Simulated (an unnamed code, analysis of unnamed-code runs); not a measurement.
## Where V_O-V_O (F2 centre) puts its levels in the gap of Al2O3 (R-3c)

Wanted: the transition levels of a complex in Al2O3 (R-3c), from a cell of 80 host atoms with 2 O taken out.

Main program and level: unnamed code; place-levels on LDA runs: charge-transition levels and formation energies with image-charge correction and potential alignment at the atomic sites.

Experimental background.

For Al2O3, alpha (corundum) (high-purity reference sample), “Multi-petahertz electron interference in Cr:Al2O3 solid-state material” (2018, pmc:5906618) quotes earlier work: band gap (optical band gap of host from absorption) 8.7 eV [literature value quoted for a high-purity sample; optical absorption edge, temperature …].

### 1. The starting structure

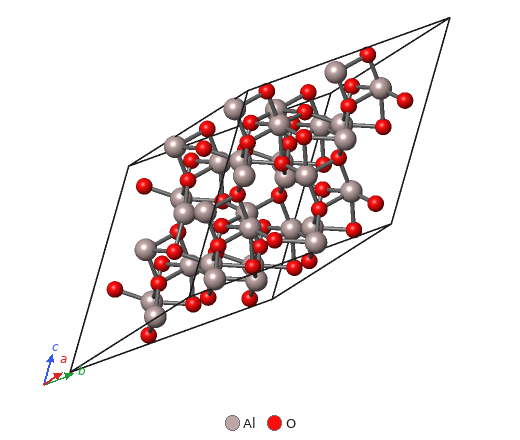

Start, viewed from a free direction; aluminium light grey, oxygen red. Some periodic images of atoms are drawn too.

The cell holds 78 atoms: 32 Al and 46 O. Its edges and angles: a = 10.183 Å, b = 10.183 Å, c = 10.183 Å, α = 55.3°, β = 55.3°, γ = 55.3°. It derives from Al2O3 (space group R-3c). Nearest the centre at fractional (0.451, 0.299, 0.875): Al12 at 1.50 Å, Al10 at 1.50 Å, O38 at 2.17 Å, Al51 at 2.29 Å, Al43 at 2.29 Å, O56 at 2.34 Å, O17 at 2.34 Å, O58 at 2.56 Å.

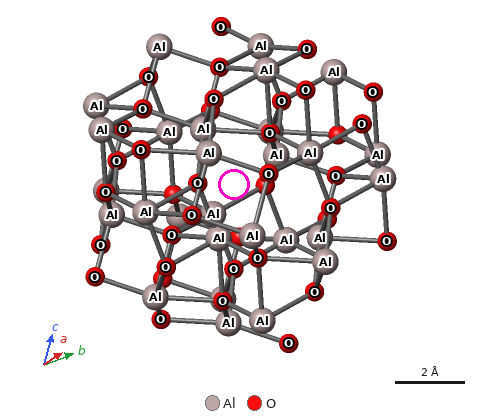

The atoms within 5 Å of the centre. A ring marks the centre wherever it is empty.

Coordinates:

```xyz
78
Lattice="4.7292 2.7304 8.5944 -4.7292 2.7304 8.5944 0.0000 -5.4609 8.5944" Properties=species:S:1:pos:R:3 pbc="T T T"
Al    0.0000    0.0000   10.9839
Al    0.0000    0.0000    4.5382
Al    0.0000    0.0000    8.3534
Al    0.0000    0.0000    1.9076
O    -0.9181    1.3652    7.5201
O    -0.7232   -1.4777    7.5201
O     1.6414    0.1125    7.5201
O     0.9181   -1.3652    5.3715
O    -1.6414   -0.1125    5.3715
Al    0.0000   -2.7304   15.2811
Al    0.0000   -2.7304    8.8354
Al    0.0000   -2.7304   12.6506
Al    0.0000   -2.7304    6.2048
O    -0.9181   -1.3652   11.8173
O     0.7232   -1.2527    9.6687
O    -0.7232   -4.2082   11.8173
O     1.6414   -2.6179   11.8173
O     0.9181   -4.0956    9.6687
O    -1.6414   -2.8430    9.6687
Al   -2.3646    1.3652   15.2811
Al   -2.3646    1.3652    8.8354
Al   -2.3646    1.3652   12.6506
Al   -2.3646    1.3652    6.2048
O    -3.2828    2.7304   11.8173
O    -1.6414    2.8430    9.6687
O    -3.0879   -0.1125   11.8173
O    -0.7232    1.4777   11.8173
O    -1.4465    0.0000    9.6687
O    -4.0060    1.2527    9.6687
Al   -2.3646   -1.3652   19.5783
Al   -2.3646   -1.3652   13.1325
Al   -2.3646   -1.3652   16.9478
Al   -2.3646   -1.3652   10.5020
O    -3.2828    0.0000   16.1145
O    -1.6414    0.1125   13.9659
O    -3.0879   -2.8430   16.1145
O    -0.7232   -1.2527   16.1145
O    -1.4465   -2.7304   13.9659
O    -4.0060   -1.4777   13.9659
Al    2.3646    1.3652   15.2811
Al    2.3646    1.3652    8.8354
Al    2.3646    1.3652   12.6506
Al    2.3646    1.3652    6.2048
O     1.4465    2.7304   11.8173
O     3.0879    2.8430    9.6687
O     1.6414   -0.1125   11.8173
O     4.0060    1.4777   11.8173
O     3.2828    0.0000    9.6687
O     0.7232    1.2527    9.6687
Al    2.3646   -1.3652   19.5783
Al    2.3646   -1.3652   13.1325
Al    2.3646   -1.3652   16.9478
Al    2.3646   -1.3652   10.5020
O     1.4465    0.0000   16.1145
O     3.0879    0.1125   13.9659
O     1.6414   -2.8430   16.1145
O     4.0060   -1.2527   16.1145
O     3.2828   -2.7304   13.9659
Al    0.0000    2.7304   19.5783
Al    0.0000    2.7304   13.1325
Al    0.0000    2.7304   16.9478
Al    0.0000    2.7304   10.5020
O    -0.9181    4.0956   16.1145
O     0.7232    4.2082   13.9659
O    -0.7232    1.2527   16.1145
O     1.6414    2.8430   16.1145
O     0.9181    1.3652   13.9659
O    -1.6414    2.6179   13.9659
Al    0.0000    0.0000   23.8755
Al    0.0000    0.0000   17.4297
Al    0.0000    0.0000   21.2450
Al    0.0000    0.0000   14.7992
O    -0.9181    1.3652   20.4117
O     0.7232    1.4777   18.2631
O    -0.7232   -1.4777   20.4117
O     1.6414    0.1125   20.4117
O     0.9181   -1.3652   18.2631
O    -1.6414   -0.1125   18.2631
```

The host's dielectric constants go in as inputs: (3.26, 3.26, 3.22) for the electrons alone, (9.13, 9.13, 11.02) with the ions, computed on the host (DFPT, PBEsol, on the LDA cell), and a cell off the functional's own equilibrium shifts the ionic part.

The cell's shortest repeat is 9.5 Å.

### 2. Charge states

Levels follow from differences of total energies between charge states, each relaxed by itself.

Random displacements of about 0.05 Å break the site symmetry at the start, so that the relaxation can reach a distorted minimum if there is one. Forces are taken at the zone centre alone. The cell holds 1 electron fewer than the neutral one, with a uniform background that keeps it neutral on the whole. The electron count is odd, so at least one spin is unpaired; this run locks the moment at 1 μB.

The sampling was tested on the host first: at the k-points planned (1x1x1 Gamma-centred) its energy lies 0.006 eV an atom from the dense-mesh value, under the bound of 0.02 eV set for this test; that bounds the host's error, not the defect's.

One of the inputs; charge, spin and start change from state to state.

The input, qp1_M1.relax_smeared/input.yaml:

```yaml
crystal:
  lattice:
    - [2.3646225, 1.36521545, 4.29719609]
    - [-2.3646225, 1.36521545, 4.29719609]
    - [0.0, -2.73043086, 4.2971961]
  atoms:
    - { symbol: Al, position: [0.85202445, 0.85202445, 0.85202445] }
    - { symbol: Al, position: [0.35202445, 0.35202445, 0.35202445] }
    - { symbol: Al, position: [0.64797555, 0.64797555, 0.64797555] }
    - { symbol: Al, position: [0.14797555, 0.14797555, 0.14797555] }
    - { symbol: O, position: [0.5558589, 0.9441411, 0.25] }
    - { symbol: O, position: [0.75, 0.4441411, 0.0558589] }
    - { symbol: O, position: [0.25, 0.5558589, 0.9441411] }
    - { symbol: O, position: [0.9441411, 0.25, 0.5558589] }
    - { symbol: O, position: [0.4441411, 0.0558589, 0.75] }
    - { symbol: O, position: [0.0558589, 0.75, 0.4441411] }
  supercell: [2, 2, 2]
  defects: [{ vacancy: 59 }, { vacancy: 5 }]
total_charge: 1
basis:
  ecutwfc: 420
  xc_grid: 2
hamiltonian:
  xc: lda
kpoints:
  mp_grid: { grid: [1, 1, 1] }
magnetization:
  spin_polarized: true
  initial_magnetization: 1
  spin_locking: { lock_magnetization: hard }
scf:
  occupations: { method: fermi_dirac, width: 0.01 }
  max_iter: 60
output:
  forces: true
  charged_corrections:
    epsilon: [3.26, 3.26, 3.22]
    static_epsilon: [9.13, 9.13, 11.02]
    defect_position: [0.451464, 0.298536, 0.875]
relax:
  f_tol: 0.01
  max_steps: 80
  random_displacement: { amplitude: 0.05, seed: 6578 }
checkpoint:
  write: "../qp1_M1.relax_smeared.run"
  compress: false
  write_wavefunctions: true
  write_every: 100000
```

The run is started by

```sh
$ dft run input.yaml --threads 4 --pin off --max-ram 14131MiB --backend cpu --events-out ev --progress --plain --runs-dir out
```

The run of this state that the levels use, under LDA:

The input, qp1_M1.point/input.yaml:

```yaml
crystal:
  checkpoint: "../qp1_M1.relax_smeared.run"
  host: checkpoint
total_charge: 1
basis:
  ecutwfc: 420
  xc_grid: 2
hamiltonian:
  xc: lda
kpoints:
  mp_grid: { grid: [1, 1, 1] }
magnetization:
  spin_polarized: true
  initial_magnetization: 1
  spin_locking: { lock_magnetization: hard }
scf:
  occupations: { method: fermi_dirac, width: 0.01 }
  max_iter: 60
output:
  forces: true
  eigenvalues: true
  charged_corrections:
    epsilon: [3.26, 3.26, 3.22]
    static_epsilon: [9.13, 9.13, 11.02]
    defect_position: [0.451464, 0.298536, 0.875]
  eigenstates: { localisation: true }
  populations: true
  efg: {}
checkpoint:
  write: "../qp1_M1.point.run"
  compress: false
  write_wavefunctions: false
  write_every: 100000
```

Relaxations under LDA at the zone centre alone; times on 4 threads of Arm Neoverse V1, shared host:

```
charge  moment (μB)  occupations    outcome  steps  largest displacement against the far atoms (Å)  time
     0            0  fermi-dirac  converged      6                                            0.10  24 s
     0            2  fermi-dirac  converged      7                                            0.07  53 s
    +1            1  fermi-dirac  converged      6                                            0.08  42 s
    +2            0  fermi-dirac  converged      6                                            0.20  23 s
```

Single points under LDA at the zone centre alone; times on 4 threads of Arm Neoverse V1, shared host:

```
charge  moment (μB)  occupations    outcome   time
     0            0  fermi-dirac  converged  7.2 s
     0            2  fermi-dirac  converged   22 s
    +1            1  fermi-dirac  converged   21 s
    +2            0  fermi-dirac  converged    7 s
```

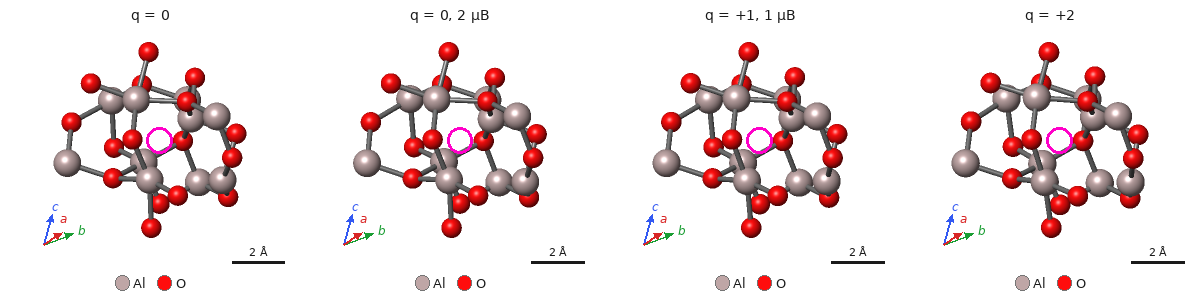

The structures near the centre after relaxation with LDA, by charge. A ring marks the centre wherever it is empty.

Distances (Å) from the ideal centre to the nearest atoms after relaxation with LDA:

```csv
charge,moment (μB),1.,2.,3.,4.,5.,6.
0,0,Al 1.49,Al 1.50,O 2.16,Al 2.21,Al 2.21,O 2.32
0,2,Al 1.48,Al 1.49,O 2.21,Al 2.23,Al 2.23,O 2.34
+1,1,Al 1.54,Al 1.54,O 2.15,Al 2.29,Al 2.30,O 2.32
+2,0,Al 1.58,Al 1.59,O 2.12,O 2.32,O 2.32,Al 2.37
```

### 3. place-levels, LDA

A charged cell interacts with its images and the background, and its potential has another zero than the host's. place-levels removes the first by a point-charge model, screened by the static dielectric constant since the ions have relaxed around the charge, and the second by comparing potentials at atoms far from the defect.

The host is a run of the defect-free crystal in the same cutoffs, grids and k-points, so that basis and sampling errors cancel in part in the differences. The host is run in a cell of 10 atoms on a matching mesh. Its band edges are searched through the zone by a band path, so the gap is smaller than, or equal to, that on the mesh. Chemical potentials are energies per atom of O (O2 molecule), run with the same functional and cutoff.

The input, levels.point.yaml:

```yaml
host:
  run: host.point.run
states: [q0.point.run, q0_M2.point.run, qp1_M1.point.run, qp2.point.run]
geometry_from:
  q0.point.run: q0.relax_smeared.run
  q0_M2.point.run: q0_M2.relax_smeared.run
  qp1_M1.point.run: qp1_M1.relax_smeared.run
  qp2.point.run: qp2.relax_smeared.run
  host.point.run: host.relax.run
chemical_potentials:
  O:
    energy: -552.351713
    dataset: "<sha256 of the dataset>"
epsilon: [3.26, 3.26, 3.22]
static_epsilon: [9.13, 9.13, 11.02]
vertical:
  - { from: qp1_M1.point.run, to: qp1_M1.point_neutral.run }
  - { from: qp2.point.run, to: qp2.point_neutral.run }
```

The run is started by

```sh
$ dft place-levels levels.point.yaml -- --threads 4 --pin off --max-ram 14131MiB
```

Numbers of over 12 decimals in the logs are rounded to 6 here.

The log of the run:

```text
[... repeated set-up lines and file paths are left out, and long positions are rounded to six places ...]
(+2/+1) 2.699 eV above the valence edge, 3.723 eV under the conduction edge
(+1/0) 3.051 eV above the valence edge, 3.371 eV under the conduction edge
formation energy of charge +2: +8.835 eV with the Fermi level at the valence edge
formation energy of charge +1: +11.534 eV with the Fermi level at the valence edge
formation energy of charge 0: +14.585 eV with the Fermi level at the valence edge
vertical +1 to 0: no energy, since no alignment is typed
  the change from vertical[0].from (qp1_M1.point.run) to vertical[0].to (qp1_M1.point_neutral.run): by its potential at epsilon [3.26, 3.26, 3.22] it stands at 0.454 0.296 0.875, with an rms radius of about 2.5 Å (1.1 1.1 1.9 Å across the planes of the cell's [...]
vertical +2 to 0: no energy, since no alignment is typed
  the change from vertical[1].from (qp2.point.run) to vertical[1].to (qp2.point_neutral.run): by its potential at epsilon [3.26, 3.26, 3.22] it stands at 0.456 0.294 0.875, with an rms radius of about 2.6 Å (1.1 1.1 2.0 Å across the planes of the cell's [...]
  edges by lda, gap 6.422 eV; the host is sampled to repeats of 9.46 Å
  the defect's cells are sampled to repeats of 9.46 Å, like sampling
  charge +2: -42100.2220 eV with its correction of +0.347 eV, at epsilon [9.13, 9.13, 11.02], aligned at sites: -0.3163 eV, mean over 26 atomic sites at or beyond 4.73 Å from the defect at [0.4515, 0.2985, 0.8750], with +0.000000 for the charge's moments and [...]
  charge +1: -42089.8419 eV with its correction of -0.037 eV, at epsilon [9.13, 9.13, 11.02], aligned at sites: -0.2819 eV, mean over 26 atomic sites at or beyond 4.73 Å from the defect at [0.4515, 0.2985, 0.8750], with +0.000000 for the charge's moments and [...]
  charge 0: +0.000 eV for its dipole among its images, +0.000 omitted
  charge 0: states[1] (q0_M2.point.run) stands 2.648 eV higher, with a moment of 2.00 μB against 0.00
  of states[3] (qp2.point.run): it parts from the run at its places by a charge that spreads by about 2 Å along one vector (1.4 Å or more is wide), by its potential at epsilon [3.26, 3.26, 3.22], taken for that of held ions (one typed too small widens it), [...]
  of states[2] (qp1_M1.point.run): it parts from the run at its places by a charge that spreads by about 1.9 Å along one vector (1.4 Å or more is wide), by its potential at epsilon [3.26, 3.26, 3.22], taken for that of held ions (one typed too small widens [...]
  of states[0] (q0.point.run): its only k-point is the zone centre, where a defect's energies can be off by tenths of an eV or more: see "From the zone centre to a mesh" in the quickstart
  of states[1] (q0_M2.point.run): its only k-point is the zone centre, where a defect's energies can be off by tenths of an eV or more: see "From the zone centre to a mesh" in the quickstart; [...]
  of vertical[0].from (qp1_M1.point.run): its only k-point is the zone centre, where a defect's energies can be off by tenths of an eV or more: see "From the zone centre to a mesh" in the quickstart; [...]
  of vertical[0].to (qp1_M1.point_neutral.run): its only k-point is the zone centre, where a defect's energies can be off by tenths of an eV or more: see "From the zone centre to a mesh" in the quickstart
  of vertical[1].from (qp2.point.run): its only k-point is the zone centre, where a defect's energies can be off by tenths of an eV or more: see "From the zone centre to a mesh" in the quickstart; [...]
  of vertical[1].to (qp2.point_neutral.run): its only k-point is the zone centre, where a defect's energies can be off by tenths of an eV or more: see "From the zone centre to a mesh" in the quickstart; [...]
```

Elapsed: 0.4 s, on 4 threads of Arm Neoverse V1, shared host.

Levels between the charges placed, in eV above the valence top:

```
     gap (eV)  (+2/+1)  (+1/0)
LDA      6.42     2.70    3.05
```

Corrections by state:

```
charge  moment (μB)  image terms and alignment (eV)  band filling (eV)                                ε used  over the lowest of its charge, as the program ranks them, band filling apart (eV)
    +2          0.0                           0.347                  -  principal values (9.13, 9.13, 11.02)                                                                              0.000
    +1          1.0                          -0.037                  -  principal values (9.13, 9.13, 11.02)                                                                              0.000
     0          0.0                           0.000                  -                                     -                                                                              0.000
     0          2.0                           0.000                  -                                     -                                                                              2.648
```

The charged structures listed were also run neutral, and place-levels reads from each pair, by the potential or the spins, how wide the charge is by which they differ; that can be the carrier of either run.

```
charge  rms radius (Å)  spread where it is widest against the cell (Å)  wide from (Å)  reading
    +2             2.6                                            1.98           1.35     wide
    +1             2.5                                            1.94           1.35     wide
```

The neutral runs of these pairs need not share the spin of the lowest neutral state, and very wide values only mean spread over the cell.

From the program's caveats on the states, each cut to its opening words:

- charge +2: it parts from the run at its places by a charge that spreads by about 2 Å along one vector (1.4 Å or more is wide), by its potential at epsilon [3.26, 3.26, [...]
- charge +2, +1 (1 μB), 0, 0 (2 μB): its only k-point is the zone centre, where a defect's energies can be off by tenths of an eV or more
- charge +2: its displacements don't fall off away from the defect: farther atoms stand 0.014 Å off the host's places
- charge +1 (1 μB): it parts from the run at its places by a charge that spreads by about 1.9 Å along one vector (1.4 Å or more is wide), by its potential at epsilon [3.26, 3.26, [...]
- charge 0 (2 μB): its moments are held at its close (magnetization.spin_locking), by a field of 1.106 eV a Bohr magneton, and its energy and levels are of the state that this [...]

The host's formation energy from the elements is -3.421 eV per atom; it sets how far the chemical potentials can move.

Limit set by the element alone; other compounds of these elements are not counted. Chemical potentials from the elements' reference states: Al 0.00 eV, O -5.70 eV. Formation energy by charge state (Al-rich; gap 6.42 eV):

| charge | at valence top (eV) | at conduction bottom (eV) | correction included (eV) |
| --- | --- | --- | --- |
| +2 | -2.57 | 10.27 | 0.35 |
| +1 | 0.13 | 6.55 | -0.04 |
| 0 | 3.18 | 3.18 | 0.00 |

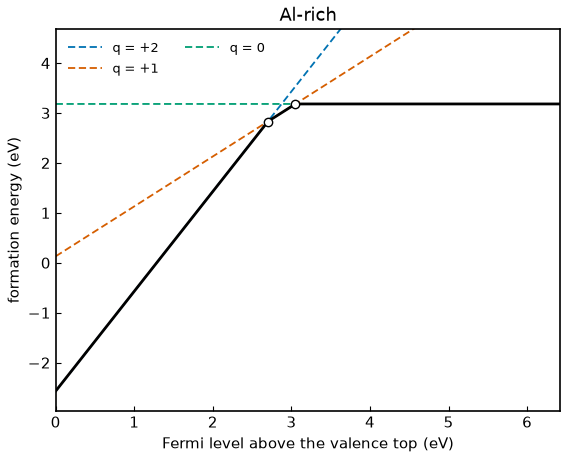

Formation energy against Fermi level; the thick line follows the lowest charge state and circles mark the transition levels.

Limit set by the element alone; other compounds of these elements are not counted. Chemical potentials from the elements' reference states: O 0.00 eV, Al -8.55 eV. Formation energy by charge state (O-rich; gap 6.42 eV):

```csv
charge,at valence top (eV),at conduction bottom (eV),correction included (eV)
+2,8.83,21.68,0.35
+1,11.53,17.96,-0.04
0,14.59,14.59,0.00
```

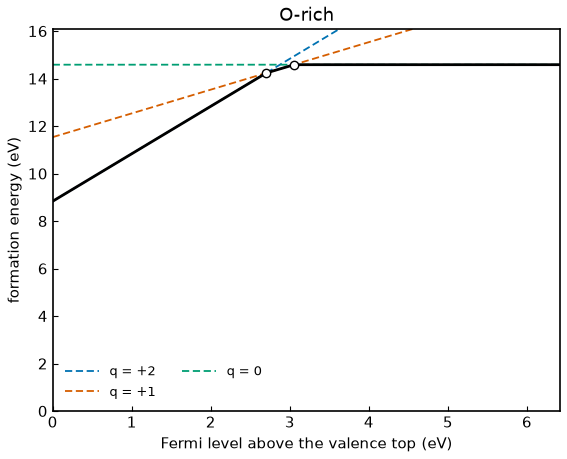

Formation energy against Fermi level; the thick line follows the lowest charge state and circles mark the transition levels.

### 4. What came out

* gap of the host: 6.42 eV (LDA)
* level (plus 2/plus 1): 2.70 eV above the valence top
* level (plus 1/0): 3.05 eV above the valence top
* lowest of the charges placed, just above the valence top (0.02 eV): +2
* lowest of the charges placed, just below the conduction bottom (0.02 eV): 0
* lowest formation energy at mid-gap of the charges run, Al-rich: 3.18 eV
* lowest formation energy at mid-gap of the charges run, O-rich: 14.59 eV

What this shows: Of the charges placed (0, +1 and +2), the lowest changes at 2.70 eV (+2/+1) and 3.05 eV (+1/0) above the valence top, in a gap of 6.42 eV. Charges above +2 and below 0 were not placed, so these runs say nothing of levels that involve them. States placed: +2 at 0 μB; +1 at 1 μB; 0 at 0 μB and 2 μB. Other spin states or structures, where not listed, weren't placed. What this leaves open: sampling at the zone centre alone can move energies of charged and open-shell states by tenths of an eV or more in cells of this size; LDA makes the gap too small and tends to spread out bound carriers; where a gas molecule sets a chemical potential or the host's formation energy, its binding is uncorrected.

Comparison with the measured values:

```
                                                                                                 quantity  measured              LDA
band gap (least gap of the host; the measured gap is an optical one, which needn't be the least gap) (eV)       8.7  6.42 (-2.28 eV)
```

Measured values from pmc:5906618 (2018).

Verdict: The band gap is off by -2.28 eV: a clear miss. Local and semilocal functionals usually give gaps below the measured ones. An optical gap can lie under the band gap by the exciton's binding. Zero-point and thermal motion shift the measured gap.

[Logs are printed without paths, hosts, clocks, repeated set-up lines and the standing remarks that a program may print on its own settings, such as how far it seeks lower states.]

[Hosts, paths, dates, database ids (printed as entryN), source tags and the programs' standing remarks are cut or masked in the printed files.]

[Where a table of states has a column of steps, it counts the stored structures, which are thinned; the runs took as many ionic steps or more.]

[A defect's name tells the site on which it was built; relaxed atoms can leave that site.]

[For some hosts the program warned that the k-mesh of the response run may be too coarse for force constants and the static dielectric constant; such warnings are not shown here.]
